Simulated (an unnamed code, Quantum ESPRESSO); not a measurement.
# BaF2 (Frankdicksonite): Raman and infrared activity, part 2 of 3

Which lines does BaF2 (Frankdicksonite) show in Raman and infrared spectra?

Quantum ESPRESSO 8.0 development, patched; DFT LDA, scalar-relativistic, plane waves, PseudoDojo norm-conserving pseudopotentials.

So far. Step 2 (A probe with smearing): A gap of 6.5 eV opens on this mesh, so the crystal is taken as an insulator; the start stands at -4.2 GPa. Step 4 (Ground state): The cell stands at -0.008 GPa, close enough for phonons. The relaxed cell has a = 6.060 Å (conventional setting).

## (5) Zone-centre response

At q = 0 one unit cell holds all displacements; symmetry groups them into irreducible representations that are solved one by one. The response to a field gives ε∞ and the Born charges, which polar modes need. Third-order response adds the Raman tensors.

Input file ph.in:

```
phonons
 &inputph
    prefix='x',
    outdir='./tmp',
    fildyn='g.dyn',
    tr2_ph=1.0d-18,
    epsil=.true.,
    lraman=.true.,
    elop=.true.,
 /
0.000000000000 0.000000000000 0.000000000000
```

Run with:

```console
OMP_NUM_THREADS=1 mpirun -n 4 ph.x -nk 4 -in ph.in > ph.out
```

Output:

```text
[banners, grids, parts of the stress and lines that vanish by symmetry left out]
[banner, memory and clock lines left out]
Program PHONON v.8.0dev

[...]
(   1q-points):
[...]
Exchange-correlation= PW
                           (   1   4   0   0   0   0   0)
[...]
kinetic-energy cut-off    =      84.0000  Ry
     charge density cut-off    =     336.0000  Ry
     convergence threshold     =      1.0E-18
[...]
Exchange-correlation= PW
                           (   1   4   0   0   0   0   0)
[...]
q = (   0.0000000   0.0000000   0.0000000 )
     49 Sym.Ops. (with q -> -q+G )
     G cutoff =  558.0631  (  39189 G-vectors)     FFT grid: ( 48, 48, 48)
     number of k points=    29
[...]
Mode symmetry, O_h (m-3m)  point group:
[...]
Dielectric constant
[...]
End of electric fields calculation
          Dielectric constant in cartesian axis
          (       2.449199227      -0.000000000      -0.000000000 )
          (      -0.000000000       2.449199227      -0.000000000 )
          (      -0.000000000       0.000000000       2.449199227 )
          Effective charges (d Force / dE) in cartesian axis without acoustic sum rule applied (asr)
           atom    1  Ba    Mean Z*:        2.61765
      Ex  (        2.61765        0.00000        0.00000 )
      Ey  (        0.00000        2.61765        0.00000 )
      Ez  (        0.00000       -0.00000        2.61765 )
           atom    2  F     Mean Z*:       -1.30876
      Ex  (       -1.30876        0.00000        0.00000 )
      Ey  (        0.00000       -1.30876       -0.00000 )
      Ez  (        0.00000       -0.00000       -1.30876 )
           atom    3  F     Mean Z*:       -1.30876
      Ex  (       -1.30876        0.00000        0.00000 )
      Ey  (        0.00000       -1.30876       -0.00000 )
      Ez  (        0.00000       -0.00000       -1.30876 )
          Effective charges Sum: Mean:        0.00013
[...]
Effective charges (d Force / dE) in cartesian axis with asr applied:
           atom    1  Ba    Mean Z*:        2.61761
[...]
atom    2  F     Mean Z*:       -1.30880
[...]
atom    3  F     Mean Z*:       -1.30880
[...]
Dielectric constant from finite-differences
          (       2.449190594       0.000000000       0.000000000 )
          (      -0.000000000       2.449190594       0.000000000 )
          (       0.000000000       0.000000000       2.449190594 )
[...]
(      -0.000000000       0.000000000      -0.000000000 )
          (      -0.000000000       0.000000000      -0.000000000 )
          (       0.000000000       0.000000000       0.000000000 )
          (       0.000000000      -0.000000000       0.000000000 )
          (       0.000000000      -0.000000000       0.000000000 )
          (       0.000000000      -0.000000000       0.000000000 )
          (       0.000000000      -0.000000000       0.000000000 )
          (       0.000000000      -0.000000000      -0.000000000 )
[...]
(       0.000000000       0.000000000      -0.000000000 )
          (       0.119603654      -0.000000000      -0.000000000 )
          (       0.000000000       0.119603654      -0.000000000 )
          (       0.119603654       0.000000000      -0.000000000 )
          (      -0.000000000      -0.000000000       0.000000000 )
[...]
Representation #   1 modes #   1   2   3
[...]
End of self-consistent calculation
     Convergence has been achieved
     Representation #   2 modes #   4   5   6
[...]
End of self-consistent calculation
     Convergence has been achieved
     Representation #   3 modes #   7   8   9
[...]
End of self-consistent calculation
     Convergence has been achieved
[...]
Dielectric constant in cartesian axis
          (       2.449199227      -0.000000000      -0.000000000 )
          (      -0.000000000       2.449199227      -0.000000000 )
          (      -0.000000000       0.000000000       2.449199227 )
          Effective charges (d Force / dE) in cartesian axis without acoustic sum rule applied (asr)
           atom    1  Ba    Mean Z*:        2.61765
      Ex  (        2.61765        0.00000        0.00000 )
      Ey  (        0.00000        2.61765        0.00000 )
      Ez  (        0.00000       -0.00000        2.61765 )
           atom    2  F     Mean Z*:       -1.30876
      Ex  (       -1.30876        0.00000        0.00000 )
      Ey  (        0.00000       -1.30876       -0.00000 )
      Ez  (        0.00000       -0.00000       -1.30876 )
           atom    3  F     Mean Z*:       -1.30876
      Ex  (       -1.30876        0.00000        0.00000 )
      Ey  (        0.00000       -1.30876       -0.00000 )
      Ez  (        0.00000       -0.00000       -1.30876 )
          Effective charges Sum: Mean:        0.00013
[...]
Effective charges (d Force / dE) in cartesian axis with asr applied:
           atom    1  Ba    Mean Z*:        2.61761
[...]
atom    2  F     Mean Z*:       -1.30880
[...]
atom    3  F     Mean Z*:       -1.30880
[...]
q = (    0.000000000   0.000000000   0.000000000 )
[...]
freq (    1) =      -0.033256 [THz] =      -1.109297 [cm-1]
     freq (    2) =      -0.033256 [THz] =      -1.109297 [cm-1]
     freq (    3) =      -0.033256 [THz] =      -1.109297 [cm-1]
     freq (    4) =       6.061262 [THz] =     202.181923 [cm-1]
     freq (    5) =       6.061262 [THz] =     202.181923 [cm-1]
     freq (    6) =       6.061262 [THz] =     202.181923 [cm-1]
     freq (    7) =       7.757519 [THz] =     258.762969 [cm-1]
     freq (    8) =       7.757519 [THz] =     258.762969 [cm-1]
     freq (    9) =       7.757519 [THz] =     258.762969 [cm-1]
[...]
Mode symmetry, O_h (m-3m)  point group:
     freq (   1-   3) =         -1.1  [cm-1]   --> T_1u G_15  G_4- I
     freq (   4-   6) =        202.2  [cm-1]   --> T_1u G_15  G_4- I
     freq (   7-   9) =        258.8  [cm-1]   --> T_2g G_25' G_5+ R
```

This step gave:

```yaml
miss_of_the_charge_sum_rule: 1.30e-4 e
largest_acoustic_frequency_at_the_zone_centre_before_the_sum_rule: -1.11 cm⁻¹
highest_optical_zone_centre_mode_no_lo_to_term: 258.8 cm⁻¹
lowest_optical_zone_centre_mode: 202.2 cm⁻¹
mean_high_frequency_dielectric_constant: 2.449
largest_born_charge_in_size_third_of_the_trace: 2.618 e
```

Born charge (rows field, columns displacement), before the sum rule (e), principal values of the symmetric part by kind of site:

| atom | atoms with these values | low | middle | high | mean |
| --- | --- | --- | --- | --- | --- |
| Ba1 | 1 | 2.62 | 2.62 | 2.62 | 2.62 |
| F2 | 2 | -1.31 | -1.31 | -1.31 | -1.31 |

In full for Ba1:

```
2.62 0.00 0.00
0.00 2.62 0.00
0.00 0.00 2.62
```

High-frequency dielectric tensor:

```
2.45 0.00 0.00
0.00 2.45 0.00
0.00 0.00 2.45
```

The acoustic modes at Γ come out as far as 1.1 cm⁻¹ from zero, where they should vanish, a small numerical error; the Born charges miss their sum rule by 1.3e-4 e, which is good.

## (6) Modes with the sum rule

A rigid shift of the crystal must cost nothing, but grids and finite bases break this; the acoustic sum rule is imposed before the matrix is diagonalised again. With Born charges the intensities follow, and the static dielectric tensor.

Input file dynmat.in:

```
 &input
    fildyn='g.dyn',
    asr='simple',
    fileig='dynmat.eig',
    lperm=.true.,
 /
```

Run with:

```console
dynmat.x -in dynmat.in > dynmat.out
```

Output:

```text
[banner, memory and clock lines left out]
Program DYNMAT v.8.0dev

     Reading Dynamical Matrix from file g.dyn
     ...Force constants read
     ...epsilon and Z* read
     ...Raman cross sections read
     A direction for q was not specified:TO-LO splitting will be absent

     Polarizability (A^3 units)
     multiply by 0.674279 for Clausius-Mossotti correction (not under assume_isolated = 'mt')
         6.415969   -0.000000   -0.000000
        -0.000000    6.415969    0.000000
        -0.000000   -0.000000    6.415969

     IR activities are in (D/A)^2/amu units
     Raman activities are in A^4/amu units
     multiply Raman by 0.206708 for Clausius-Mossotti correction (not under assume_isolated = 'mt')

# mode   [cm-1]    [THz]      IR          Raman   depol.fact
    1     -0.00   -0.0000    0.0000         0.0000    0.3629
    2      0.00    0.0000    0.0000         0.0000    0.5029
    3      0.00    0.0000    0.0000         0.0000    0.7497
    4    202.19    6.0616    5.3115         0.0000    0.6799
    5    202.19    6.0616    5.3115         0.0000    0.6757
    6    202.19    6.0616    5.3115         0.0000    0.5400
    7    258.77    7.7579    0.0000         2.2135    0.7500
    8    258.77    7.7579    0.0000         2.2135    0.7500
    9    258.77    7.7579    0.0000         2.2135    0.7500

Electronic dielectric permittivity tensor (relative, adimensional)
         2.449199   -0.000000   -0.000000
        -0.000000    2.449199    0.000000
        -0.000000   -0.000000    2.449199

 ... with zone-center polar mode contributions
         7.429879   -0.000000    0.000000
        -0.000000    7.429879   -0.000000
         0.000000   -0.000000    7.429879

)
 **************************************************************************
```

Read from the output:

```
mean static dielectric constant : 7.430
```

Unit eigenvectors of the mass-weighted matrix after the sum rule; no LO-TO term. The modes at Γ (shares of kinetic energy by element, %):

| mode | frequency (cm⁻¹) | symmetry | Ba % | F % |
| --- | --- | --- | --- | --- |
| 1 | 0.0 | acoustic | 78 | 22 |
| 2 | 0.0 | acoustic | 78 | 22 |
| 3 | 0.0 | acoustic | 78 | 22 |
| 4 | 202.2 | T1u | 22 | 78 |
| 5 | 202.2 | T1u | 22 | 78 |
| 6 | 202.2 | T1u | 22 | 78 |
| 7 | 258.8 | T2g | 0 | 100 |
| 8 | 258.8 | T2g | 0 | 100 |
| 9 | 258.8 | T2g | 0 | 100 |

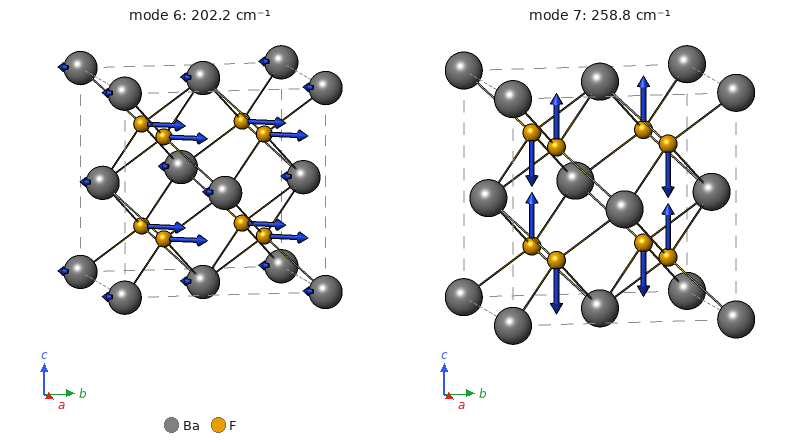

Displacement patterns of modes 6 and 7 at Γ; arrows are exaggerated. Some periodic images of atoms are drawn too.

Degenerate modes summed, no LO-TO term. Infrared lines, with heights relative to the strongest:

| position (cm⁻¹) | lines merged | label | IR intensity, relative |
| --- | --- | --- | --- |
| 202 | 3 | T1u | 100 |
| 259 | 3 | T2g | 0.0 |

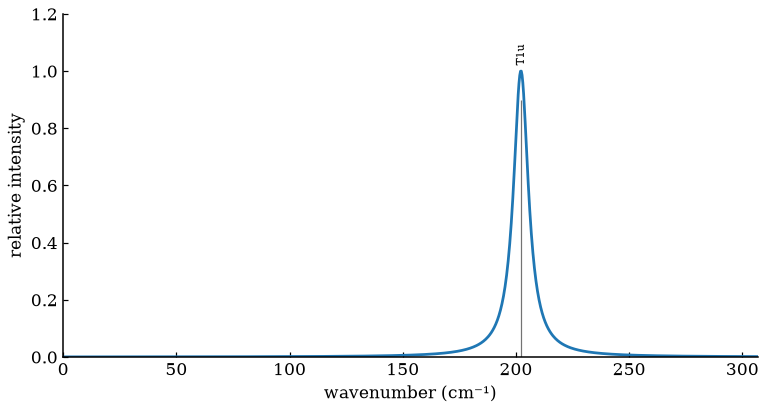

The infrared spectrum, broadened with Lorentzians of width 8 cm⁻¹; bars mark the lines.

Degenerate modes summed. Lines of the Raman spectrum (strongest = 100):

| position (cm⁻¹) | lines merged | label | Raman activity, relative |
| --- | --- | --- | --- |
| 202 | 3 | T1u | 0.0 |
| 259 | 3 | T2g | 100 |

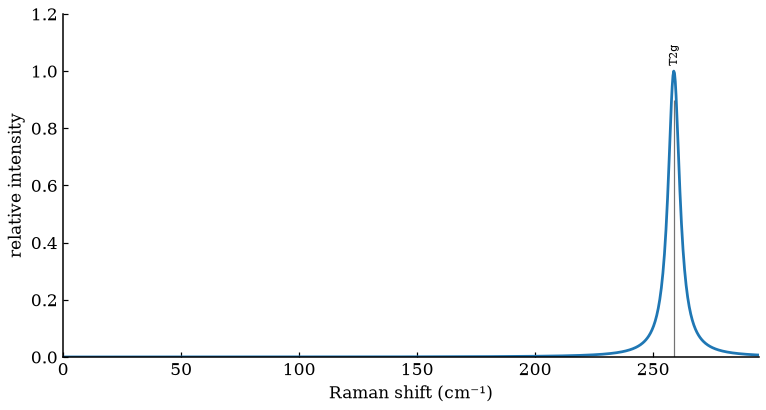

The Raman spectrum, broadened with Lorentzians of width 6 cm⁻¹; bars mark the lines.

Static dielectric tensor (ions relaxed, fixed cell):

```
7.43 0.00 0.00
0.00 7.43 0.00
0.00 0.00 7.43
```

The rule moves no optical mode by more than 0.1 cm⁻¹.

## (7) Sum rules set otherwise (asr crystal)

The rule can be imposed in more than one way; the choices should agree where the raw error is small.

Input file dynmat.in:

```
 &input
    fildyn='g.dyn',
    asr='crystal',
    fileig='dynmat.eig',
    lperm=.true.,
 /
```

Run with:

```console
dynmat.x -in dynmat.in > dynmat.out
```

Output:

```text
[banner, memory and clock lines left out]
Program DYNMAT v.8.0dev

     Reading Dynamical Matrix from file g.dyn
     ...Force constants read
     ...epsilon and Z* read
     ...Raman cross sections read
     Acoustic Sum Rule: || Z*(ASR) - Z*(orig)|| =    1.322925E-04
     Acoustic Sum Rule: ||dyn(ASR) - dyn(orig)||=    1.524048E-05
     A direction for q was not specified:TO-LO splitting will be absent

     Polarizability (A^3 units)
     multiply by 0.674279 for Clausius-Mossotti correction (not under assume_isolated = 'mt')
         6.415969   -0.000000   -0.000000
        -0.000000    6.415969    0.000000
        -0.000000   -0.000000    6.415969

     IR activities are in (D/A)^2/amu units
     Raman activities are in A^4/amu units
     multiply Raman by 0.206708 for Clausius-Mossotti correction (not under assume_isolated = 'mt')

# mode   [cm-1]    [THz]      IR          Raman   depol.fact
    1     -0.00   -0.0000    0.0000         0.0000    0.5543
    2     -0.00   -0.0000    0.0000         0.0000    0.4466
    3      0.00    0.0000    0.0000         0.0000    0.6173
    4    202.19    6.0616    5.3115         0.0000    0.7393
    5    202.19    6.0616    5.3115         0.0000    0.5327
    6    202.19    6.0616    5.3115         0.0000    0.5727
    7    258.76    7.7575    0.0000         2.2135    0.7500
    8    258.76    7.7575    0.0000         2.2135    0.7500
    9    258.76    7.7575    0.0000         2.2135    0.7500

Electronic dielectric permittivity tensor (relative, adimensional)
         2.449199   -0.000000   -0.000000
        -0.000000    2.449199    0.000000
        -0.000000   -0.000000    2.449199

 ... with zone-center polar mode contributions
         7.429950    0.000000   -0.000000
        -0.000000    7.429950   -0.000000
        -0.000000   -0.000000    7.429950
```

Read from the output:

* mean static dielectric constant: 7.43

Zone-centre frequencies as printed; negative means imaginary. Modes:

| mode | frequency (cm⁻¹) |
| --- | --- |
| 1 | 0 |
| 2 | 0 |
| 3 | 0 |
| 4 | 202.2 |
| 5 | 202.2 |
| 6 | 202.2 |
| 7 | 258.8 |
| 8 | 258.8 |
| 9 | 258.8 |

Against the first rule no mode moves by more than 0.1 cm⁻¹.

## (8) Sum rules set otherwise: a sum rule for molecules or wires on a crystal

This rule also removes rotations, which suits wires and not a crystal; it is tried to see the harm.

Input file dynmat.in:

```
 &input
    fildyn='g.dyn',
    asr='one-dim',
    fileig='dynmat.eig',
    lperm=.true.,
 /
```

Run with:

```console
dynmat.x -in dynmat.in > dynmat.out
```

Output:

```text
[banner, memory and clock lines left out]
Program DYNMAT v.8.0dev

     Reading Dynamical Matrix from file g.dyn
     ...Force constants read
     ...epsilon and Z* read
     ...Raman cross sections read
asr rotation axis in 1D system=    3
     For the rotational sum rules    1 atoms are taken in another cell, next to their neighbours
     Acoustic Sum Rule: || Z*(ASR) - Z*(orig)|| =    1.322925E-04
     Acoustic Sum Rule: ||dyn(ASR) - dyn(orig)||=    9.628147E-02
     Message from routine dynmat:
     WARNING: the charges keep any dipole. Ignore the strengths of the modes set to zero; with q typed a rigid rotation may get a frequency
     A direction for q was not specified:TO-LO splitting will be absent

     Polarizability (A^3 units)
     multiply by 0.674279 for Clausius-Mossotti correction (not under assume_isolated = 'mt')
         6.415969   -0.000000   -0.000000
        -0.000000    6.415969    0.000000
        -0.000000   -0.000000    6.415969

     IR activities are in (D/A)^2/amu units
     Raman activities are in A^4/amu units
     multiply Raman by 0.206708 for Clausius-Mossotti correction (not under assume_isolated = 'mt')

# mode   [cm-1]    [THz]      IR          Raman   depol.fact
    1     -0.00   -0.0000    0.0000         2.0949    0.7500
    2      0.00    0.0000    0.0000         0.0855    0.7500
    3      0.00    0.0000    0.0000         0.0330    0.7500
    4      0.00    0.0000    0.0000         0.0002    0.7500
    5    202.19    6.0616    5.3115         0.0000    0.7500
    6    202.19    6.0616    5.3115         0.0000    0.7500
    7    202.19    6.0616    5.3115         0.0000    0.7500
    8    258.76    7.7575    0.0000         2.2135    0.7500
    9    258.76    7.7575    0.0000         2.2135    0.7500

Electronic dielectric permittivity tensor (relative, adimensional)
         2.449199   -0.000000   -0.000000
        -0.000000    2.449199    0.000000
        -0.000000   -0.000000    2.449199

 ... with zone-center polar mode contributions
         7.429950   -0.000000    0.000000
        -0.000000    7.429950   -0.000000
         0.000000   -0.000000    7.429950
```

The program raised no error, yet the settings are not those of a careful run.

The fault: a sum rule for molecules or wires on a crystal; 1 optical mode is projected out to zero frequency, as if it were a rotation.

For a crystal the rule has to be 'simple' or 'crystal'.

Zone-centre frequencies as printed; negative means imaginary. Modes:

| mode | frequency (cm⁻¹) |
| --- | --- |
| 1 | 0 |
| 2 | 0 |
| 3 | 0 |
| 4 | 0 |
| 5 | 202.2 |
| 6 | 202.2 |
| 7 | 202.2 |
| 8 | 258.8 |
| 9 | 258.8 |

## (9) Modes along a direction of q (1 0 0)

A longitudinal polar mode sets up a macroscopic field that stiffens it; the term hangs on the direction from which q goes to zero.

Input file dynmat.in:

```
 &input
    fildyn='g.dyn',
    asr='simple',
    fileig='dynmat.eig',
    q(1)=1.0,
    q(2)=0.0,
    q(3)=0.0,
 /
```

Run with:

```console
dynmat.x -in dynmat.in > dynmat.out
```

Output:

```text
[banner, memory and clock lines left out]
Program DYNMAT v.8.0dev

     Reading Dynamical Matrix from file g.dyn
     ...Force constants read
     ...epsilon and Z* read
     ...Raman cross sections read

     Polarizability (A^3 units)
     multiply by 0.674279 for Clausius-Mossotti correction (not under assume_isolated = 'mt')
         6.415969   -0.000000   -0.000000
        -0.000000    6.415969    0.000000
        -0.000000   -0.000000    6.415969

     IR activities are in (D/A)^2/amu units
     Raman activities are in A^4/amu units
     multiply Raman by 0.206708 for Clausius-Mossotti correction (not under assume_isolated = 'mt')

# mode   [cm-1]    [THz]      IR          Raman   depol.fact
    1     -0.00   -0.0000    0.0000         0.0000    0.4844
    2     -0.00   -0.0000    0.0000         0.0000    0.3697
    3      0.00    0.0000    0.0000         0.0000    0.6450
    4    202.19    6.0616    5.3115         0.0000    0.5905
    5    202.19    6.0616    5.3115         0.0000    0.4204
    6    258.77    7.7579    0.0000         2.2135    0.7500
    7    258.77    7.7579    0.0000         2.2135    0.7500
    8    258.77    7.7579    0.0000         2.2135    0.7500
    9    352.17   10.5577    5.3115         0.0000    0.4047

[end of the log left out, with the tail of the file of modes that dynmat.x writes under the same name]
```

Numbers from this step:

- highest mode moved by the LO-TO term: 352.2 cm⁻¹

Zone-centre frequencies as printed; negative means imaginary. Modes:

| mode | frequency (cm⁻¹) |
| --- | --- |
| 1 | 0 |
| 2 | 0 |
| 3 | 0 |
| 4 | 202.2 |
| 5 | 202.2 |
| 6 | 258.8 |
| 7 | 258.8 |
| 8 | 258.8 |
| 9 | 352.2 |

The field moves one mode, from 202 to 352 cm⁻¹; the others stay.

[end of part 2 of 3]

[Host names and launcher messages were left out of these logs when they were recorded.]

[Logs are printed without paths, hosts, clocks, repeated set-up lines and the standing remarks that a program may print on its own settings, such as how far it seeks lower states.]

[Hosts, paths, dates, database ids (printed as entryN), source tags and the programs' standing remarks are cut or masked in the printed files.]
